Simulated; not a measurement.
# ReP4: a trial structure relaxed

Where does ReP4 go from the start given, structure listed in a database for this formula (Pbca, No. 61)?

Method: DFT PBE, scalar-relativistic, plane waves, PAW.

### 1 The structure to begin with

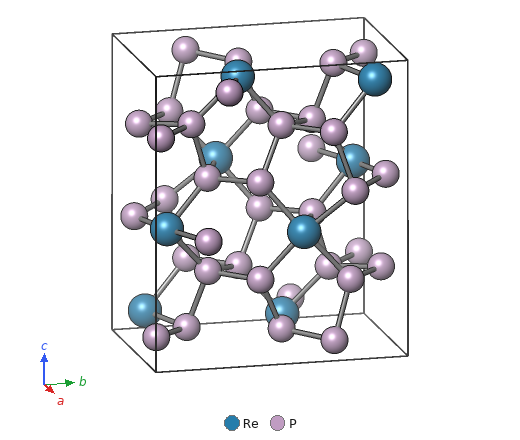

Start, viewed slightly off an axis; rhenium blue, phosphorus pink. Atoms on the faces are drawn again on the opposite ones.

Structure file:

```xyz
40
Lattice="6.2470 0.0000 0.0000 0.0000 9.2583 0.0000 0.0000 0.0000 10.8691" Properties=species:S:1:pos:R:3 pbc="T T T"
Re    3.8871    1.0141    4.6086
Re    0.7636    3.6151    6.2606
Re    2.3599    5.6432    0.8260
Re    5.4834    8.2442   10.0431
Re    2.3599    8.2442    6.2606
Re    5.4834    5.6432    4.6086
Re    3.8871    3.6151   10.0431
Re    0.7636    1.0141    0.8260
P     0.0089    1.9306    4.6759
P     3.1324    2.6986    6.1932
P     6.2380    6.5597    0.7586
P     3.1146    7.3277   10.1105
P     6.2380    7.3277    6.1932
P     3.1146    6.5597    4.6759
P     0.0089    2.6986   10.1105
P     3.1324    1.9306    0.7586
P     0.3878    2.6225    2.5647
P     3.5113    2.0066    8.3045
P     5.8592    7.2517    2.8699
P     2.7357    6.6358    7.9993
P     5.8592    6.6358    8.3045
P     2.7357    7.2517    2.5647
P     0.3878    2.0066    7.9993
P     3.5113    2.6225    2.8699
P     1.1772    8.7708    2.5936
P     4.3006    5.1167    8.2755
P     5.0698    4.1417    2.8410
P     1.9463    0.4875    8.0282
P     5.0698    0.4875    8.2755
P     1.9463    4.1417    2.5936
P     1.1772    5.1167    8.0282
P     4.3006    8.7708    2.8410
P     4.7247    0.4025    0.8864
P     1.6013    4.2267    9.9828
P     1.5222    5.0316    4.5482
P     4.6457    8.8558    6.3209
P     1.5222    8.8558    9.9828
P     4.6457    5.0316    0.8864
P     4.7247    4.2267    6.3209
P     1.6013    0.4025    4.5482
```

### 2 Quick check of gap, pressure and forces

input.yaml reads:

```yaml
crystal:
  lattice:
    - [6.2469816, 0.0, 0.0]
    - [0.0, 9.25831724, 0.0]
    - [0.0, 0.0, 10.86914502]
  atoms:
    - { symbol: Re, position: [0.62223766, 0.10953145, 0.42400362] }
    - { symbol: Re, position: [0.12223766, 0.39046855, 0.57599638] }
    - { symbol: Re, position: [0.37776234, 0.60953145, 0.07599638] }
    - { symbol: Re, position: [0.87776234, 0.89046855, 0.92400362] }
    - { symbol: Re, position: [0.37776234, 0.89046855, 0.57599638] }
    - { symbol: Re, position: [0.87776234, 0.60953145, 0.42400362] }
    - { symbol: Re, position: [0.62223766, 0.39046855, 0.92400362] }
    - { symbol: Re, position: [0.12223766, 0.10953145, 0.07599638] }
    - { symbol: P, position: [0.00143112, 0.20852447, 0.43020173] }
    - { symbol: P, position: [0.50143112, 0.29147553, 0.56979827] }
    - { symbol: P, position: [0.99856888, 0.70852447, 0.06979827] }
    - { symbol: P, position: [0.49856888, 0.79147553, 0.93020173] }
    - { symbol: P, position: [0.99856888, 0.79147553, 0.56979827] }
    - { symbol: P, position: [0.49856888, 0.70852447, 0.43020173] }
    - { symbol: P, position: [0.00143112, 0.29147553, 0.93020173] }
    - { symbol: P, position: [0.50143112, 0.20852447, 0.06979827] }
    - { symbol: P, position: [0.06207163, 0.28326406, 0.23595991] }
    - { symbol: P, position: [0.56207163, 0.21673594, 0.76404009] }
    - { symbol: P, position: [0.93792837, 0.78326406, 0.26404009] }
    - { symbol: P, position: [0.43792837, 0.71673594, 0.73595991] }
    - { symbol: P, position: [0.93792837, 0.71673594, 0.76404009] }
    - { symbol: P, position: [0.43792837, 0.78326406, 0.23595991] }
    - { symbol: P, position: [0.06207163, 0.21673594, 0.73595991] }
    - { symbol: P, position: [0.56207163, 0.28326406, 0.26404009] }
    - { symbol: P, position: [0.18843528, 0.94734515, 0.23862022] }
    - { symbol: P, position: [0.68843528, 0.55265485, 0.76137978] }
    - { symbol: P, position: [0.81156472, 0.44734515, 0.26137978] }
    - { symbol: P, position: [0.31156472, 0.05265485, 0.73862022] }
    - { symbol: P, position: [0.81156472, 0.05265485, 0.76137978] }
    - { symbol: P, position: [0.31156472, 0.44734515, 0.23862022] }
    - { symbol: P, position: [0.18843528, 0.55265485, 0.73862022] }
    - { symbol: P, position: [0.68843528, 0.94734515, 0.26137978] }
    - { symbol: P, position: [0.75632426, 0.04347318, 0.0815482] }
    - { symbol: P, position: [0.25632426, 0.45652682, 0.9184518] }
    - { symbol: P, position: [0.24367574, 0.54347318, 0.4184518] }
    - { symbol: P, position: [0.74367574, 0.95652682, 0.5815482] }
    - { symbol: P, position: [0.24367574, 0.95652682, 0.9184518] }
    - { symbol: P, position: [0.74367574, 0.54347318, 0.0815482] }
    - { symbol: P, position: [0.75632426, 0.45652682, 0.5815482] }
    - { symbol: P, position: [0.25632426, 0.04347318, 0.4184518] }
basis:
  ecutwfc: 420
kpoints:
  mp_grid: { grid: [4, 2, 2] }
hamiltonian:
  xc: pbe
scf:
  occupations: { method: gaussian, width: 0.1 }
  lower_state_search: "off"
output:
  forces: true
  stress: true
  eigenvalues: true
```

Run with:

```bash
$ dft run input.yaml --threads 4 --pin off --max-ram 10240MiB --backend cpu --events-out ev --progress --plain --runs-dir out
```

Log:

```text
Warning: RAYON_NUM_THREADS=4 ignored (pool sized by the plan → 4); use --threads N
Engine: dft, x86_64-unknown-linux-gnu
Pseudopotentials: kind: paw
Pseudopotential: Re, paw, valence charge 15, recommended cutoff 420 eV (normal), Re.paw
Pseudopotential: P, paw, valence charge 5, recommended cutoff 420 eV (normal), P.paw
Functional definition: PBE
  parameter kappa = 0.804
  parameter beta = 0.06672455060314922
  exchange = pbe_x(kappa = kappa, mu = beta*pi^2/3)
  correlation = pbe_c(beta = beta)
Crystal: 40 atoms, lattice volume = 628.634 Å³
Basis set: ecut = 420 eV, 12291 PW (Γ), exchange–correlation on 90×128×150 points (8 copies of the dense FFT grid, shifted against one another)
Bands: 180, of which v1, the nominal top of the filled ones, is band 140 counted from 1 (139 counted from 0)
Symmetry: 8 space group operations
Space group: Pbca (ITA 61), of the structure as read, at distance tolerance 8.6e-5 Å
k-points: 12 of 16
Non-local potential: Re, projectors of the file, l = 0: 3, l = 1: 2, l = 2: 2, l = 3: 1
Non-local potential: P, projectors of the file, l = 0: 2, l = 1: 2, l = 2: 2
PAW form: soft (Blöchl's): semilocal exchange-correlation on the pseudo side does not see the compensation charge
PAW one-centre angular grid: Re, 590 points (default); XC on 64 Gauss nodes
PAW one-centre angular grid: P, 110 points (default); XC on 64 Gauss nodes
Initial density: superposition of atomic densities (neutral atoms: chi_scale 0, normalization atom), corrected by the library's trained network
Initial wavefunctions: pseudopotential atomic-orbital guess
Functional: x = pbe(κ = 0.804, μ = 0.2195149727645171), c = pbe(β = 0.06672455060314922)
SCF iter   1: F=—  HF=-111140.069631 eV  |F-HF|=—  |Δ(HF+E_count)|=         —  Δρ=7.58e-3  dr2=4.39e-1  ethr=1.77e-3  ⟨swp⟩=8.0  Hψ=10627  notcnv=0
preconditioner: auto → Resta (q_TF=auto, 2.384 Å⁻¹)  ε∞=7.4  [insulator: Δε(μ)=0.816 eV  Ē_g=8.619 eV  σ=0.100 eV  W_gap=1.00  n_scr=142 (ndim 8)  ℏωp=21.8 eV  f_vac=0.000  D(μ)=0.00/eV (n_scr^D=0)  ε∞_Penn≈7.4]
SCF iter   2: F=—  HF=-111140.022731 eV  |F-HF|=—  |Δ(HF+E_count)|=   4.69e-2  Δρ=3.67e-3  dr2=7.37e-2  ethr=1.57e-4  ⟨swp⟩=1.2  Hψ=2507  notcnv=0
SCF iter   3: F=—  HF=-111140.015887 eV  |F-HF|=—  |Δ(HF+E_count)|=   6.84e-3  Δρ=6.83e-4  dr2=2.23e-3  ethr=2.63e-5  ⟨swp⟩=2.1  Hψ=2627  notcnv=0
automatic band count: iteration 3 solves 162 bands in place of 180: the levels show a gap, and the empty bands left out lie too high to hold charge; the band table lists the bands solved (type scf.n_extra_bands for more)
SCF iter   4: F=—  HF=-111140.016298 eV  |F-HF|=—  |Δ(HF+E_count)|=   4.11e-4  Δρ=1.15e-4  dr2=7.03e-5  ethr=7.96e-7  ⟨swp⟩=2.0  Hψ=2967  notcnv=0
SCF iter   5: F=—  HF=-111140.016268 eV  |F-HF|=—  |Δ(HF+E_count)|=   3.03e-5  Δρ=2.99e-5  dr2=6.92e-6  ethr=2.51e-8  ⟨swp⟩=2.0  Hψ=2807  notcnv=0
SCF iter   6: F=—  HF=-111140.016270 eV  |F-HF|=—  |Δ(HF+E_count)|=   2.78e-6  Δρ=6.42e-6  dr2=3.16e-7  ethr=2.47e-9  ⟨swp⟩=2.0  Hψ=2807  notcnv=0
SCF iter   7: F=-111140.016271 eV  HF=-111140.016271 eV  |F-HF|=4.31e-9  |Δ(HF+E_count)|=   1.71e-7  Δρ=1.25e-6  dr2=1.19e-8  ethr=3.57e-11  ⟨swp⟩=12.2  Hψ=8738  notcnv=0
SCF 1 converged in 7 iterations: F = -111140.016271 eV  dr2 = 1.19e-8
SCF converged after 7 iterations
Free energy (F): -111140.016271 eV
Harris-Foulkes:  -111140.016271 eV  (|F-HF|=4.31e-9)
Internal energy: -111140.016271 eV  (E = F + TS)
E sigma→0 (E₀):  -111140.016271 eV
Fermi energy:    12.706713 eV
--- Per-component energies (eV) ---
  E_band       = -1124.580595
  E_kinetic    = 6658.748059
  E_local      = -13919.454954  (includes V_loc(G=0)·N_el)
  E_nonlocal   = 1462.022808
  E_hartree    = 5241.577896
  E_xc         = -5232.115848
  E_vxc        = -4422.352518  (∫ρ·V_xc dr)
  E_paw        = -87491.298684  (= ΣΔE_a)
  E_vpaw       = -1386.703014  (= ΣTr[D̂ρ^β])
  E_aug_tail   = -0.000499  (compensation charges beyond the density's cutoff)
  E_ewald      = -17859.495049
  E_smearing   = -0.000000  (= −TS)
  E_closure    = 0.000000  (closes the sum)
  Σ components = -111140.016271   (vs F -111140.016271, Δ=0.00e0)
--- Forces (eV/Å), atoms counted from 1 ---
  atom   1  Re     0.08570036     0.05058595     0.03736728
  atom   2  Re     0.08570036    -0.05058595    -0.03736728
  atom   3  Re    -0.08570036     0.05058595    -0.03736728
  atom   4  Re    -0.08570036    -0.05058595     0.03736728
  atom   5  Re    -0.08570036    -0.05058595    -0.03736728
  atom   6  Re    -0.08570036     0.05058595     0.03736728
  atom   7  Re     0.08570036    -0.05058595     0.03736728
  atom   8  Re     0.08570036     0.05058595    -0.03736728
  atom   9  P     -0.23005646     0.10299739     0.15382812
  atom  10  P     -0.23005646    -0.10299739    -0.15382812
  atom  11  P      0.23005646     0.10299739    -0.15382812
  atom  12  P      0.23005646    -0.10299739     0.15382812
  atom  13  P      0.23005646    -0.10299739    -0.15382812
  atom  14  P      0.23005646     0.10299739     0.15382812
  atom  15  P     -0.23005646    -0.10299739     0.15382812
  atom  16  P     -0.23005646     0.10299739    -0.15382812
  atom  17  P      0.00869568    -0.27136154    -0.13417885
  atom  18  P      0.00869568     0.27136154     0.13417885
  atom  19  P     -0.00869568    -0.27136154     0.13417885
  atom  20  P     -0.00869568     0.27136154    -0.13417885
  atom  21  P     -0.00869568     0.27136154     0.13417885
  atom  22  P     -0.00869568    -0.27136154    -0.13417885
  atom  23  P      0.00869568     0.27136154    -0.13417885
  atom  24  P      0.00869568    -0.27136154     0.13417885
  atom  25  P     -0.05666064     0.19204563    -0.16353058
  atom  26  P     -0.05666064    -0.19204563     0.16353058
  atom  27  P      0.05666064     0.19204563     0.16353058
  atom  28  P      0.05666064    -0.19204563    -0.16353058
  atom  29  P      0.05666064    -0.19204563     0.16353058
  atom  30  P      0.05666064     0.19204563    -0.16353058
  atom  31  P     -0.05666064    -0.19204563    -0.16353058
  atom  32  P     -0.05666064     0.19204563     0.16353058
  atom  33  P      0.00021743     0.02765676    -0.06764235
  atom  34  P      0.00021743    -0.02765676     0.06764235
  atom  35  P     -0.00021743     0.02765676     0.06764235
  atom  36  P     -0.00021743    -0.02765676    -0.06764235
  atom  37  P     -0.00021743    -0.02765676     0.06764235
  atom  38  P     -0.00021743     0.02765676    -0.06764235
  atom  39  P      0.00021743    -0.02765676    -0.06764235
  atom  40  P      0.00021743     0.02765676     0.06764235
  max |Σ_I F_I| component: 7.98e-17 eV/Å
--- Stress (GPa, compression-positive) ---
        2.320070       0.000000       0.000000
        0.000000       2.447625       0.000000
        0.000000       0.000000       2.816627
  P = ⅓ Tr σ = 2.5281 GPa (25.281 kbar)
--- Band table (eV; the first three rows and the last of 12) ---
  k-point 0: bands = ["-67.2097", "-67.2097", "-67.2097", "-67.2097", "-67.2041", "-67.2041", "-67.2041", "-67.2041", "-29.3869", "-29.3868", "-29.3864", "-29.3862", "-29.2770", "-29.2769", "-29.2767", "-29.2766", "-29.2044", "-29.2043", "-29.2031", "-29.2030", "-29.1936", "-29.1934", "-29.1922", "-29.1920", "-29.0573", "-29.0571", "-29.0556", "-29.0554", "-29.0439", "-29.0438", "-29.0429", "-29.0427", "-3.6807", "-3.2835", "-2.7687", "-2.7638", "-1.6460", "-1.3266", "-1.2703", "-1.2458", "-1.1866", "-1.1333", "-0.1007", "0.0485", "0.0851", "0.1249", "0.1826", "0.4723", "0.5952", "1.0523", "1.0630", "1.5180", "1.6069", "1.8706", "2.2957", "2.3759", "2.8545", "2.8901", "3.0651", "3.2065", "3.2641", "3.3242", "4.5134", "4.5154", "4.7667", "4.8290", "5.1918", "5.3309", "5.3966", "5.6456", "5.8179", "5.8789", "6.0644", "6.3058", "6.3271", "6.4026", "6.5115", "6.5702", "6.6086", "6.7427", "6.7856", "6.9764", "7.2063", "7.2219", "7.2887", "7.3291", "7.3821", "7.6530", "7.6587", "7.6760", "7.8156", "7.8384", "7.8844", "8.1362", "8.2205", "8.2487", "8.3594", "8.3765", "8.4572", "8.4748", "8.4928", "8.5357", "8.7426", "8.8287", "8.9553", "8.9618", "9.1182", "9.2325", "9.2445", "9.2760", "9.3107", "9.3656", "9.5026", "9.5583", "9.5787", "9.7030", "9.7255", "9.7907", "9.8170", "9.9195", "10.0886", "10.1388", "10.1692", "10.2533", "10.4286", "10.6377", "10.7391", "10.7423", "10.8489", "11.0817", "11.1879", "11.3850", "11.4356", "11.4853", "11.5269", "11.5270", "11.5979", "11.6271", "12.0846", "12.3177", "13.1551", "13.3713", "13.5147", "13.5288", "13.5900", "13.6893", "13.7560", "13.9636", "14.0180", "14.0495", "14.1168", "14.1801", "14.2396", "14.3420", "14.4001", "14.4098", "14.4761", "14.5293", "14.7425", "14.8817", "14.9241", "14.9587"]
  k-point 1: bands = ["-67.2097", "-67.2097", "-67.2097", "-67.2097", "-67.2041", "-67.2041", "-67.2041", "-67.2041", "-29.3869", "-29.3869", "-29.3863", "-29.3863", "-29.2768", "-29.2768", "-29.2768", "-29.2768", "-29.2044", "-29.2044", "-29.2031", "-29.2031", "-29.1935", "-29.1935", "-29.1921", "-29.1921", "-29.0572", "-29.0572", "-29.0555", "-29.0555", "-29.0439", "-29.0439", "-29.0428", "-29.0428", "-3.5095", "-3.5095", "-2.7630", "-2.7630", "-1.3698", "-1.3698", "-1.3293", "-1.3293", "-1.1518", "-1.1518", "-0.0252", "-0.0252", "0.0275", "0.0275", "0.2237", "0.2237", "1.0683", "1.0683", "1.2400", "1.2400", "1.6803", "1.6803", "2.3617", "2.3617", "2.7987", "2.7987", "3.1124", "3.1124", "3.3130", "3.3130", "4.4665", "4.4665", "5.1206", "5.1206", "5.1259", "5.1259", "5.5324", "5.5324", "5.8798", "5.8798", "6.1186", "6.1186", "6.4813", "6.4813", "6.4887", "6.4887", "6.7377", "6.7377", "6.9471", "6.9471", "6.9656", "6.9656", "7.0223", "7.0223", "7.4862", "7.4862", "7.5280", "7.5280", "8.0067", "8.0067", "8.1204", "8.1204", "8.3960", "8.3960", "8.4360", "8.4360", "8.5890", "8.5890", "8.7649", "8.7649", "8.8247", "8.8247", "9.0300", "9.0300", "9.0552", "9.0552", "9.1674", "9.1674", "9.2276", "9.2276", "9.4069", "9.4069", "9.4357", "9.4357", "9.6968", "9.6968", "9.7384", "9.7384", "10.3119", "10.3119", "10.4475", "10.4475", "10.5926", "10.5926", "10.7120", "10.7120", "11.0803", "11.0803", "11.2292", "11.2292", "11.3318", "11.3318", "11.3696", "11.3696", "11.6515", "11.6515", "11.9469", "11.9469", "13.0921", "13.0921", "13.3704", "13.3704", "13.7916", "13.7916", "14.1042", "14.1042", "14.1474", "14.1474", "14.4146", "14.4146", "14.4429", "14.4429", "14.4645", "14.4645", "14.5435", "14.5435", "14.6931", "14.6931", "14.8668", "14.8668"]
  k-point 2: bands = ["-67.2097", "-67.2097", "-67.2097", "-67.2097", "-67.2041", "-67.2041", "-67.2041", "-67.2041", "-29.3867", "-29.3867", "-29.3865", "-29.3865", "-29.2769", "-29.2769", "-29.2767", "-29.2767", "-29.2038", "-29.2038", "-29.2037", "-29.2037", "-29.1929", "-29.1929", "-29.1927", "-29.1927", "-29.0565", "-29.0565", "-29.0562", "-29.0562", "-29.0434", "-29.0434", "-29.0432", "-29.0432", "-3.3615", "-3.3615", "-3.0504", "-3.0504", "-1.4479", "-1.4479", "-1.1768", "-1.1768", "-0.5966", "-0.5966", "-0.3598", "-0.3598", "0.0081", "0.0081", "0.0948", "0.0948", "0.6263", "0.6263", "1.4835", "1.4835", "2.0071", "2.0071", "2.1635", "2.1635", "2.9564", "2.9564", "3.0063", "3.0063", "3.6014", "3.6014", "4.1117", "4.1117", "4.7940", "4.7940", "5.6122", "5.6122", "5.6708", "5.6708", "5.7398", "5.7398", "6.0634", "6.0634", "6.3239", "6.3239", "6.4409", "6.4409", "6.6695", "6.6695", "6.6991", "6.6991", "7.2013", "7.2013", "7.4585", "7.4585", "7.5452", "7.5452", "7.6678", "7.6678", "7.6915", "7.6915", "8.1115", "8.1115", "8.1682", "8.1682", "8.3917", "8.3917", "8.4484", "8.4484", "8.7562", "8.7562", "8.9232", "8.9232", "9.0332", "9.0332", "9.1664", "9.1664", "9.2773", "9.2773", "9.4258", "9.4258", "9.5070", "9.5070", "9.5433", "9.5433", "9.7847", "9.7847", "9.9397", "9.9397", "10.2023", "10.2023", "10.2796", "10.2796", "10.4408", "10.4408", "10.6619", "10.6619", "10.7611", "10.7611", "11.1897", "11.1897", "11.2356", "11.2356", "11.4100", "11.4100", "11.9682", "11.9682", "12.0002", "12.0002", "13.1394", "13.1394", "13.1914", "13.1914", "13.8469", "13.8469", "14.0388", "14.0388", "14.1859", "14.1859", "14.3707", "14.3707", "14.3725", "14.3725", "14.4948", "14.4948", "14.6106", "14.6106", "14.6787", "14.6787", "14.8284", "14.8284"]
  k-point 11: bands = ["-67.2097", "-67.2097", "-67.2097", "-67.2097", "-67.2041", "-67.2041", "-67.2041", "-67.2041", "-29.3866", "-29.3866", "-29.3866", "-29.3866", "-29.2768", "-29.2768", "-29.2768", "-29.2768", "-29.2037", "-29.2037", "-29.2037", "-29.2037", "-29.1929", "-29.1929", "-29.1929", "-29.1929", "-29.0563", "-29.0563", "-29.0563", "-29.0563", "-29.0433", "-29.0433", "-29.0433", "-29.0433", "-2.4621", "-2.4621", "-2.4621", "-2.4621", "-2.4377", "-2.4377", "-2.4377", "-2.4377", "-0.3748", "-0.3748", "-0.3748", "-0.3748", "-0.1618", "-0.1618", "-0.1618", "-0.1618", "1.5282", "1.5282", "1.5282", "1.5282", "1.9645", "1.9645", "1.9645", "1.9645", "3.5081", "3.5081", "3.5081", "3.5081", "3.5678", "3.5678", "3.5678", "3.5678", "5.4991", "5.4991", "5.4991", "5.4991", "5.6640", "5.6640", "5.6640", "5.6640", "6.1823", "6.1823", "6.1823", "6.1823", "6.3667", "6.3667", "6.3667", "6.3667", "7.2728", "7.2728", "7.2728", "7.2728", "7.3147", "7.3147", "7.3147", "7.3147", "7.6138", "7.6138", "7.6138", "7.6138", "7.7239", "7.7239", "7.7239", "7.7239", "8.0515", "8.0515", "8.0515", "8.0515", "8.7561", "8.7561", "8.7561", "8.7561", "9.1786", "9.1786", "9.1786", "9.1786", "9.4884", "9.4884", "9.4884", "9.4884", "9.8127", "9.8127", "9.8127", "9.8127", "9.9034", "9.9034", "9.9034", "9.9034", "10.4630", "10.4630", "10.4630", "10.4630", "10.5019", "10.5019", "10.5019", "10.5019", "10.8105", "10.8105", "10.8105", "10.8105", "11.4196", "11.4196", "11.4196", "11.4196", "11.7946", "11.7946", "11.7946", "11.7946", "13.4320", "13.4320", "13.4320", "13.4320", "14.0557", "14.0557", "14.0557", "14.0557", "14.1260", "14.1260", "14.1260", "14.1260", "14.5225", "14.5225", "14.5225", "14.5225", "14.6300", "14.6300", "14.6300", "14.6300", "14.9116", "14.9116"]
```

Wall time 18 s (4 threads of Intel Xeon 6975P-C (Granite Rapids), shared host); peak memory 3 GiB.

The probe gives pressure 2.5 GPa, largest force 0.30 eV/Å, gap on this mesh 0.77 eV. By this gap the next run takes a mesh of 6×4×4 and a smearing of 0.02 eV.

[end of part 1 of 2]
